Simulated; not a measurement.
# KZnF3 (Pm-3m): Sb_Zn-S_F, q = 0

Wanted: the geometry of Sb_Zn-S_F at charge 0 in KZnF3 (Pm-3m), and the states that it brings. We take a cell of 40 host atoms with 1 Zn and 1 F taken out and 1 Sb and 1 S put in.

Program: an electronic-structure code. Level of theory: plane-wave PAW DFT, PBEsol; relaxation and single points of a defect supercell. Results are calculated unless marked as measured.

## Step 1: The structure

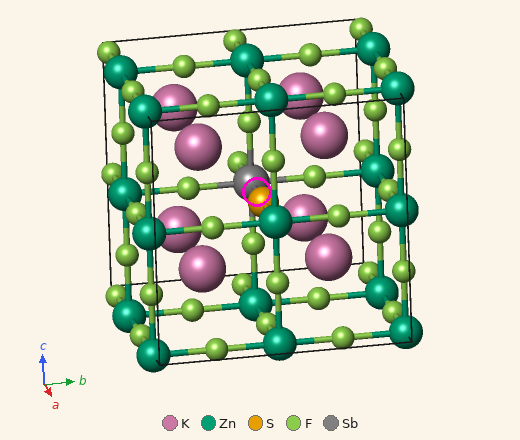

The cell as given, slightly off an axis (potassium pink, zinc teal, sulfur orange, fluorine green, antimony grey). A ring marks the centre wherever it is empty. Some periodic images of atoms are drawn too.

The cell holds 40 atoms: 8 K, 7 Zn, 1 S, 23 F and 1 Sb. Its edges and angles: a = 8.104 Å, b = 8.104 Å, c = 8.104 Å, α = 90.0°, β = 90.0°, γ = 90.0°. It derives from KZnF3 (space group Pm-3m). Nearest the centre at fractional (0.875, 0.250, 0.250): S3 at 1.01 Å, Sb22 at 1.01 Å, F24 at 2.27 Å, F30 at 2.27 Å, F25 at 2.27 Å, F34 at 2.27 Å, Zn2 at 3.04 Å, K1 at 3.04 Å.

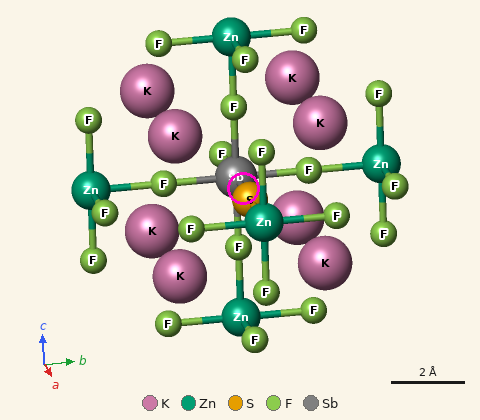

The atoms within 5 Å of the centre. A ring marks the centre wherever it is empty.

Screening for the image-charge correction: ε∞ = 2.43, ε0 = 9.94, computed on the host (DFPT, PBEsol).

The cell's shortest repeat is 8.1 Å.

## Step 2: Relaxing the atoms, PBEsol

Each atom starts 0.05 Å or so off its site in a random direction: a symmetric start keeps its symmetry, and would miss off-centre moves and Jahn–Teller distortions. Forces are taken at one point at (¼, ¼, ¼).

Input file q0.relax/input.yaml:

```yaml
crystal:
  lattice:
    - [8.10382899, 0.0, 0.0]
    - [0.0, 8.10382899, 0.0]
    - [0.0, 0.0, 8.10382899]
  atoms:
    - { symbol: K, position: [0.0, 0.0, 0.0] }
    - { symbol: Zn, position: [0.25, 0.25, 0.25] }
    - { symbol: S, position: [0.0, 0.25, 0.25] }
    - { symbol: F, position: [0.25, 0.0, 0.25] }
    - { symbol: F, position: [0.25, 0.25, 0.0] }
    - { symbol: K, position: [0.0, 0.0, 0.5] }
    - { symbol: Zn, position: [0.25, 0.25, 0.75] }
    - { symbol: F, position: [0.0, 0.25, 0.75] }
    - { symbol: F, position: [0.25, 0.0, 0.75] }
    - { symbol: F, position: [0.25, 0.25, 0.5] }
    - { symbol: K, position: [0.0, 0.5, 0.0] }
    - { symbol: Zn, position: [0.25, 0.75, 0.25] }
    - { symbol: F, position: [0.0, 0.75, 0.25] }
    - { symbol: F, position: [0.25, 0.5, 0.25] }
    - { symbol: F, position: [0.25, 0.75, 0.0] }
    - { symbol: K, position: [0.0, 0.5, 0.5] }
    - { symbol: Zn, position: [0.25, 0.75, 0.75] }
    - { symbol: F, position: [0.0, 0.75, 0.75] }
    - { symbol: F, position: [0.25, 0.5, 0.75] }
    - { symbol: F, position: [0.25, 0.75, 0.5] }
    - { symbol: K, position: [0.5, 0.0, 0.0] }
    - { symbol: Sb, position: [0.75, 0.25, 0.25] }
    - { symbol: F, position: [0.5, 0.25, 0.25] }
    - { symbol: F, position: [0.75, 0.0, 0.25] }
    - { symbol: F, position: [0.75, 0.25, 0.0] }
    - { symbol: K, position: [0.5, 0.0, 0.5] }
    - { symbol: Zn, position: [0.75, 0.25, 0.75] }
    - { symbol: F, position: [0.5, 0.25, 0.75] }
    - { symbol: F, position: [0.75, 0.0, 0.75] }
    - { symbol: F, position: [0.75, 0.25, 0.5] }
    - { symbol: K, position: [0.5, 0.5, 0.0] }
    - { symbol: Zn, position: [0.75, 0.75, 0.25] }
    - { symbol: F, position: [0.5, 0.75, 0.25] }
    - { symbol: F, position: [0.75, 0.5, 0.25] }
    - { symbol: F, position: [0.75, 0.75, 0.0] }
    - { symbol: K, position: [0.5, 0.5, 0.5] }
    - { symbol: Zn, position: [0.75, 0.75, 0.75] }
    - { symbol: F, position: [0.5, 0.75, 0.75] }
    - { symbol: F, position: [0.75, 0.5, 0.75] }
    - { symbol: F, position: [0.75, 0.75, 0.5] }
  host:
    repeats: [2, 2, 2]
    atoms:
      - { symbol: K, position: [0.0, 0.0, 0.0] }
      - { symbol: Zn, position: [0.5, 0.5, 0.5] }
      - { symbol: F, position: [0.0, 0.5, 0.5] }
      - { symbol: F, position: [0.5, 0.0, 0.5] }
      - { symbol: F, position: [0.5, 0.5, 0.0] }
basis:
  ecutwfc: 420
  xc_grid: 2
hamiltonian:
  xc: pbesol
kpoints:
  mp_grid: { grid: [1, 1, 1], shift: [0.25, 0.25, 0.25] }
scf:
  occupations: { method: fixed }
  max_iter: 80
output:
  forces: true
  charged_corrections:
    epsilon: 2.43
    static_epsilon: 9.94
    defect_position: [0.875, 0.25, 0.25]
relax:
  f_tol: 0.02
  max_steps: 80
  random_displacement: { amplitude: 0.05, seed: 2012 }
checkpoint:
  write: "../q0.relax.run"
  compress: false
  write_wavefunctions: true
  write_every: 100000
```

Run with:

```sh
$ dft run input.yaml --threads 2 --pin off --max-ram 3768MiB --backend cpu --events-out ev --progress --plain --runs-dir out
```

Numbers of over 12 decimals in the logs are rounded to 6 here.

The log of the run:

```text
[... repeated set-up lines and file paths are left out, and long positions are rounded to six places ...]
Engine: dft, aarch64-unknown-linux-gnu
Pseudopotentials: kind: paw
Pseudopotential: K, paw, valence charge 9, recommended cutoff 420 eV (normal), K.paw
Pseudopotential: Zn, paw, valence charge 12, recommended cutoff 420 eV (normal), Zn.paw
Pseudopotential: S, paw, valence charge 6, recommended cutoff 420 eV (normal), S.paw
Pseudopotential: F, paw, valence charge 7, recommended cutoff 420 eV (normal), F.paw
Pseudopotential: Sb, paw, valence charge 15, recommended cutoff 420 eV (normal), Sb.paw
Functional definition: PBEsol
  exchange = pbesol_x
  correlation = pbesol_c
Crystal: 40 atoms, lattice volume = 532.195 Å³
Basis set: ecut = 420 eV, 10395 PW (Γ), exchange–correlation on 120×120×120 points (8 copies of the dense FFT grid, shifted against one another)
Bands: 209, of which v1, the nominal top of the filled ones, is band 169 counted from 1 (168 counted from 0)
Symmetry: 1 space group operations
k-points: 1
Non-local potential: K, projectors of the file, l = 0: 3, l = 1: 2, l = 2: 2
Non-local potential: Zn, projectors of the file, l = 0: 2, l = 1: 2, l = 2: 3, l = 3: 1
Non-local potential: S, projectors of the file, l = 0: 2, l = 1: 2, l = 2: 2
Non-local potential: F, projectors of the file, l = 0: 2, l = 1: 2, l = 2: 1
Non-local potential: Sb, projectors of the file, l = 0: 2, l = 1: 2, l = 2: 2, l = 3: 2
PAW form: soft (Blöchl's): semilocal exchange-correlation on the pseudo side does not see the compensation charge
PAW frozen core: K, regenerated for the run's functional, and the local potential with it (the file was generated under x = pbe(κ = 0.804, μ = 0.219515), c = pbe(β = 0.066725))
PAW frozen core: Zn, regenerated for the run's functional, and the local potential with it (the file was generated under x = pbe(κ = 0.804, μ = 0.219515), c = pbe(β = 0.066725))
PAW frozen core: S, regenerated for the run's functional, and the local potential with it (the file was generated under x = pbe(κ = 0.804, μ = 0.219515), c = pbe(β = 0.066725))
PAW frozen core: F, regenerated for the run's functional, and the local potential with it (the file was generated under x = pbe(κ = 0.804, μ = 0.219515), c = pbe(β = 0.066725))
PAW frozen core: Sb, regenerated for the run's functional, and the local potential with it (the file was generated under x = pbe(κ = 0.804, μ = 0.219515), c = pbe(β = 0.066725))
PAW one-centre angular grid: K, 110 points (default); XC on 64 Gauss nodes
PAW one-centre angular grid: Zn, 590 points (default); XC on 64 Gauss nodes
PAW one-centre angular grid: S, 110 points (default); XC on 64 Gauss nodes
PAW one-centre angular grid: F, 110 points (default); XC on 64 Gauss nodes
PAW one-centre angular grid: Sb, 590 points (default); XC on 64 Gauss nodes
Initial density: superposition of atomic densities (neutral atoms: chi_scale 0, normalization atom), corrected by the library's trained network
Initial wavefunctions: pseudopotential atomic-orbital guess
Functional: x = pbesol(κ = 0.804, μ = 0.123457), c = pbesol(β = 0.046)
SCF iter   1: F=—  HF=-60825.826096 eV  |F-HF|=—  |Δ(HF+E_count)|=         —  Δρ=1.62e-2  dr2=1.12e0  ethr=1.77e-3  ⟨swp⟩=4.0  Hψ=686  notcnv=0  defer=38
preconditioner: auto → Resta (q_TF=auto, 2.529 Å⁻¹)  ε∞=4.1  [insulator: Δε(μ)=2.361 eV  Ē_g=16.034 eV  n_scr=146 (ndim 8)  ℏωp=28.4 eV  f_vac=0.046  ε∞_Penn≈4.1]
SCF iter   2: F=—  HF=-60825.510402 eV  |F-HF|=—  |Δ(HF+E_count)|=   3.16e-1  Δρ=3.89e-3  dr2=8.16e-2  ethr=3.33e-4  ⟨swp⟩=3.0  Hψ=371  notcnv=0  defer=38
SCF iter   3: F=—  HF=-60825.492887 eV  |F-HF|=—  |Δ(HF+E_count)|=   1.75e-2  Δρ=1.76e-3  dr2=2.56e-2  ethr=2.41e-5  ⟨swp⟩=2.0  Hψ=288  notcnv=0  defer=38
SCF iter   4: F=—  HF=-60825.486180 eV  |F-HF|=—  |Δ(HF+E_count)|=   6.71e-3  Δρ=5.30e-4  dr2=1.38e-3  ethr=7.58e-6  ⟨swp⟩=3.0  Hψ=349  notcnv=0  defer=38
SCF iter   5: F=—  HF=-60825.487239 eV  |F-HF|=—  |Δ(HF+E_count)|=   1.06e-3  Δρ=3.29e-4  dr2=4.65e-4  ethr=4.07e-7  ⟨swp⟩=2.0  Hψ=384  notcnv=0  defer=38
SCF iter   6: F=—  HF=-60825.487123 eV  |F-HF|=—  |Δ(HF+E_count)|=   1.16e-4  Δρ=9.41e-5  dr2=4.48e-5  ethr=1.38e-7  ⟨swp⟩=2.0  Hψ=330  notcnv=0  defer=38
SCF iter   7: F=-60825.487116 eV  HF=-60825.487121 eV  |F-HF|=5.65e-6  |Δ(HF+E_count)|=   1.38e-6  Δρ=4.53e-5  dr2=9.55e-6  ethr=2.96e-9  ⟨swp⟩=5.0  Hψ=708  notcnv=0
SCF 1 converged in 7 iterations: F = -60825.487116 eV  dr2 = 9.55e-6
  greatest PAW one-centre occupation: 1.000 electrons in one spin orbital (limit 2), on the Sb atom at site 21 (counted from 0), in its partial waves of l = 2
relax step   1: F+E_penalty+E_count = -60825.48711578 eV  Δ(F+E_penalty+E_count) = +0.000e0 eV  max|allowed force component| = 9.186e0 eV/Å  Δτ_max = 0.0000 Å  (7 SCF iters, dr2 threshold 1.00e-5 eV, accepted)
[... the SCF cycles and remarks between the steps are left out from here to the last step ...]
relax step   2: F+E_penalty+E_count = -60827.79910686 eV  Δ(F+E_penalty+E_count) = -2.312e0 eV  max|allowed force component| = 2.712e0 eV/Å  Δτ_max = 0.1972 Å  (7 SCF iters, dr2 threshold 1.00e-4 eV, accepted)
relax step   3: F+E_penalty+E_count = -60828.50765752 eV  Δ(F+E_penalty+E_count) = -7.086e-1 eV  max|allowed force component| = 7.132e-1 eV/Å  Δτ_max = 0.2000 Å  (7 SCF iters, dr2 threshold 1.00e-4 eV, accepted)
relax step   4: F+E_penalty+E_count = -60828.72840760 eV  Δ(F+E_penalty+E_count) = -2.208e-1 eV  max|allowed force component| = 5.781e-1 eV/Å  Δτ_max = 0.2000 Å  (6 SCF iters, dr2 threshold 3.52e-5 eV, accepted)
relax step   5: F+E_penalty+E_count = -60828.93487697 eV  Δ(F+E_penalty+E_count) = -2.065e-1 eV  max|allowed force component| = 5.175e-1 eV/Å  Δτ_max = 0.1948 Å  (6 SCF iters, dr2 threshold 2.31e-5 eV, accepted)
relax step   6: F+E_penalty+E_count = -60829.13630239 eV  Δ(F+E_penalty+E_count) = -2.014e-1 eV  max|allowed force component| = 5.651e-1 eV/Å  Δτ_max = 0.2000 Å  (6 SCF iters, dr2 threshold 1.00e-4 eV, accepted)
relax step   7: F+E_penalty+E_count = -60829.28615121 eV  Δ(F+E_penalty+E_count) = -1.498e-1 eV  max|allowed force component| = 3.542e-1 eV/Å  Δτ_max = 0.2000 Å  (6 SCF iters, dr2 threshold 1.00e-4 eV, accepted)
relax step   8: F+E_penalty+E_count = -60829.37489724 eV  Δ(F+E_penalty+E_count) = -8.875e-2 eV  max|allowed force component| = 4.291e-2 eV/Å  Δτ_max = 0.2000 Å  (7 SCF iters, dr2 threshold 4.93e-5 eV, accepted)
relax step   9: F+E_penalty+E_count = -60829.37490299 eV  Δ(F+E_penalty+E_count) = -5.749e-6 eV  max|allowed force component| = 4.307e-2 eV/Å  Δτ_max = 0.0000 Å  (5 SCF iters, accepted)
[...]
relax step  15: F+E_penalty+E_count = -60829.39890245 eV  Δ(F+E_penalty+E_count) = -1.534e-3 eV  max|allowed force component| = 3.869e-2 eV/Å  Δτ_max = 0.0545 Å  (8 SCF iters, accepted)
relax step  16: F+E_penalty+E_count = -60829.39909448 eV  Δ(F+E_penalty+E_count) = -1.920e-4 eV  max|allowed force component| = 2.705e-2 eV/Å  Δτ_max = 0.0340 Å  (7 SCF iters, dr2 threshold 4.09e-7 eV, accepted)
SCF iter   1: F=—  HF=-60829.398465 eV  |F-HF|=—  |Δ(HF+E_count)|=         —  Δρ=4.61e-4  dr2=6.62e-4  ethr=2.26e-6  ⟨swp⟩=5.0  Hψ=450  notcnv=0  defer=38
SCF iter   2: F=—  HF=-60829.398248 eV  |F-HF|=—  |Δ(HF+E_count)|=   2.16e-4  Δρ=2.05e-4  dr2=1.30e-4  ethr=1.96e-7  ⟨swp⟩=2.0  Hψ=395  notcnv=0  defer=38
SCF iter   3: F=—  HF=-60829.398196 eV  |F-HF|=—  |Δ(HF+E_count)|=   5.18e-5  Δρ=4.29e-5  dr2=7.21e-6  ethr=3.86e-8  ⟨swp⟩=2.0  Hψ=329  notcnv=0  defer=36
SCF iter   4: F=—  HF=-60829.399191 eV  |F-HF|=—  |Δ(HF+E_count)|=   9.95e-4  Δρ=2.16e-5  dr2=1.86e-6  ethr=2.13e-9  ⟨swp⟩=2.0  Hψ=329  notcnv=0  defer=36
SCF iter   5: F=—  HF=-60829.399191 eV  |F-HF|=—  |Δ(HF+E_count)|=   3.73e-7  Δρ=6.42e-6  dr2=2.50e-7  ethr=5.49e-10  ⟨swp⟩=2.0  Hψ=329  notcnv=0  defer=36
SCF iter   6: F=-60829.399191 eV  HF=-60829.399191 eV  |F-HF|=5.04e-8  |Δ(HF+E_count)|=   9.12e-9  Δρ=3.63e-6  dr2=5.97e-8  ethr=2.96e-11  ⟨swp⟩=4.0  Hψ=684  notcnv=0
SCF 17 converged in 6 iterations: F = -60829.399191 eV  dr2 = 5.97e-8
relax step  17: F+E_penalty+E_count = -60829.39919098 eV  Δ(F+E_penalty+E_count) = -9.650e-5 eV  max|allowed force component| = 1.239e-2 eV/Å  Δτ_max = 0.0082 Å  (6 SCF iters, accepted)
NSCF: frozen V_eff on 1 k-points
the band table was solved once a step of the walk had ended and its energy, with any forces and stress, was formed, with the checks that follow a solve (948 applications of the Hamiltonian). They found nothing against the state; [...]
SCF converged after 6 iterations
Free energy (F): -60829.399191 eV
Harris-Foulkes:  -60829.399191 eV  (|F-HF|=5.04e-8)
Internal energy: -60829.399191 eV  (E = F + TS)
E sigma→0 (E₀):  -60829.399191 eV
Fermi energy:    5.752552 eV
--- Per-component energies (eV) ---
  E_band       = -1250.097161
  E_kinetic    = 8031.027619
  E_local      = -31535.642918  (includes V_loc(G=0)·N_el)
  E_nonlocal   = 6575.971301
  E_hartree    = 12496.759187
  E_xc         = -4060.827352
  E_vxc        = -4196.745300  (∫ρ·V_xc dr)
  E_paw        = -28227.147057  (= ΣΔE_a)
  E_vpaw       = -5118.279860  (= ΣTr[D̂ρ^β])
  E_aug_tail   = 0.044019  (compensation charges beyond the density's cutoff)
  E_ewald      = -24117.398543
  E_core_change = 7.814553  (= ΣΔE_core)
  E_smearing   = -0.000000  (= −TS)
  E_closure    = -0.000000  (closes the sum)
  Σ components = -60829.399191   (vs F -60829.399191, Δ=0.00e0)
--- Forces (eV/Å), atoms counted from 1 ---
  atom   1  K     -0.00009989     0.00376737     0.00086727
  atom   2  Zn     0.01175172     0.00056312     0.00177942
  atom   3  S     -0.00771881     0.00168439    -0.00397515
  atom   4  F     -0.00153258    -0.00013951     0.00079290
  atom   5  F     -0.00029244    -0.00035502     0.00264414
  atom   6  K     -0.00415265     0.00565387    -0.00156009
  atom   7  Zn     0.00081107    -0.00244149    -0.00147032
  atom   8  F      0.00083541     0.00112949    -0.00141886
  atom   9  F      0.00159155    -0.00274193     0.00025787
  atom  10  F      0.00203125    -0.00153302    -0.00245199
  atom  11  K     -0.00283452    -0.00236427     0.00111535
  atom  12  Zn    -0.00147656    -0.00133646    -0.00290452
  atom  13  F      0.00333006    -0.00114653    -0.00017601
  atom  14  F      0.00332741     0.00186157     0.00071713
  atom  15  F      0.00039814    -0.00062036    -0.00017413
  atom  16  K     -0.00318998    -0.00245028    -0.00042168
  atom  17  Zn     0.00132388     0.00248572     0.00251246
  atom  18  F      0.00184469     0.00058070     0.00119555
  atom  19  F      0.00021453     0.00397982    -0.00019183
  atom  20  F      0.00001130     0.00010685     0.00068504
  atom  21  K     -0.00117558    -0.00023519    -0.00160491
  atom  22  Sb    -0.00152209    -0.00356405     0.01048125
  atom  23  F     -0.00451275    -0.00331507     0.00595288
  atom  24  F      0.00271358    -0.00378597    -0.00078767
  atom  25  F      0.00047705     0.00041943     0.00139844
  atom  26  K      0.00275459     0.00262665     0.00015518
  atom  27  Zn     0.00449346    -0.00203551    -0.01239292
  atom  28  F     -0.00710582    -0.00059266    -0.00065180
  atom  29  F     -0.00062746    -0.00257723    -0.00066067
  atom  30  F      0.00177558    -0.00038912     0.00068708
  atom  31  K      0.00108302     0.00141108    -0.00126255
  atom  32  Zn    -0.00108378    -0.00096375     0.00316099
  atom  33  F     -0.00360972     0.00115051    -0.00102643
  atom  34  F     -0.00038652     0.00253546    -0.00244642
  atom  35  F     -0.00026262     0.00036546    -0.00094175
  atom  36  K      0.00202840    -0.00169727     0.00137288
  atom  37  Zn     0.00042612    -0.00256030    -0.00149559
  atom  38  F     -0.00200113     0.00028102     0.00041862
  atom  39  F      0.00069906     0.00686468    -0.00031316
  atom  40  F     -0.00033260    -0.00060157     0.00210336
  max |Σ_I F_I| component: 3.07e-5 eV/Å
--- Band table (eV) ---
  k-point 0: bands = ["-22.7877", "-22.7067", "-22.6335", "-22.5812", [... 201 left out ...] "15.6218", "15.6550", "15.7553", "15.8363"]
--- Relaxed structure (17 steps of the walk, 17 accepted, 0 SCFs on fresh bases) ---
  F+E_penalty+E_count = -60829.39919098 eV   max|allowed force component| = 1.239e-2 eV/Å
  atoms:
    - { symbol: K, position: [-0.002819, -0.042770, -0.032404] }
    - { symbol: Zn, position: [0.258832, 0.251717, 0.268345] }
    - { symbol: S, position: [0.004688, 0.216076, 0.195212] }
    - { symbol: F, position: [0.296185, -0.008213, 0.254650] }
    - { symbol: F, position: [0.312182, 0.253506, 0.003903] }
    - { symbol: K, position: [0.010231, -0.009182, 0.507269] }
    - { symbol: Zn, position: [0.251835, 0.248425, 0.763157] }
    - { symbol: F, position: [-0.001960, 0.245776, 0.779050] }
    - { symbol: F, position: [0.249225, -0.005062, 0.756897] }
    - { symbol: F, position: [0.204716, 0.244868, 0.524928] }
    - { symbol: K, position: [0.007196, 0.512547, -0.018262] }
    - { symbol: Zn, position: [0.254018, 0.753399, 0.249475] }
    - { symbol: F, position: [0.000599, 0.764351, 0.247489] }
    - { symbol: F, position: [0.248960, 0.509269, 0.252971] }
    - { symbol: F, position: [0.245592, 0.749294, -0.003718] }
    - { symbol: K, position: [0.016107, 0.501917, 0.501984] }
    - { symbol: Zn, position: [0.249149, 0.748619, 0.747518] }
    - { symbol: F, position: [-0.000284, 0.743046, 0.735330] }
    - { symbol: F, position: [0.250066, 0.502161, 0.753926] }
    - { symbol: F, position: [0.252085, 0.752935, 0.501909] }
    - { symbol: K, position: [0.487971, -0.014111, -0.014507] }
    - { symbol: Sb, position: [0.725837, 0.256219, 0.238046] }
    - { symbol: F, position: [0.469130, 0.265678, 0.364563] }
    - { symbol: F, position: [0.706544, -0.013779, 0.219114] }
    - { symbol: F, position: [0.724495, 0.321834, -0.030408] }
    - { symbol: K, position: [0.493251, -0.007618, 0.516586] }
    - { symbol: Zn, position: [0.750457, 0.253162, 0.741037] }
    - { symbol: F, position: [0.501331, 0.248989, 0.724259] }
    - { symbol: F, position: [0.745096, -0.000868, 0.772304] }
    - { symbol: F, position: [0.771047, 0.214487, 0.498603] }
    - { symbol: K, position: [0.482783, 0.519838, -0.010455] }
    - { symbol: Zn, position: [0.751180, 0.750727, 0.248816] }
    - { symbol: F, position: [0.504425, 0.722838, 0.242675] }
    - { symbol: F, position: [0.764950, 0.512963, 0.301977] }
    - { symbol: F, position: [0.755825, 0.723068, -0.006411] }
    - { symbol: K, position: [0.491433, 0.526686, 0.514949] }
    - { symbol: Zn, position: [0.749320, 0.748261, 0.742492] }
    - { symbol: F, position: [0.499547, 0.750019, 0.753466] }
    - { symbol: F, position: [0.755132, 0.504973, 0.700826] }
    - { symbol: F, position: [0.745469, 0.787073, 0.498116] }
```

Elapsed: 2.8 min, on 2 threads of Arm Neoverse V1, shared host; peak memory 1 GiB; 5.4 min of CPU time.

(Part 1 of 2 ends here.)

[Logs are printed without paths, hosts, clocks, repeated set-up lines and the standing remarks that a program may print on its own settings, such as how far it seeks lower states.]

[Hosts, paths, dates, database ids (printed as entryN), source tags and the programs' standing remarks are cut or masked in the printed files.]

[A defect's name tells the site on which it was built; relaxed atoms can leave that site.]

[For some hosts the program warned that the k-mesh of the response run may be too coarse for force constants and the static dielectric constant; such warnings are not shown here.]
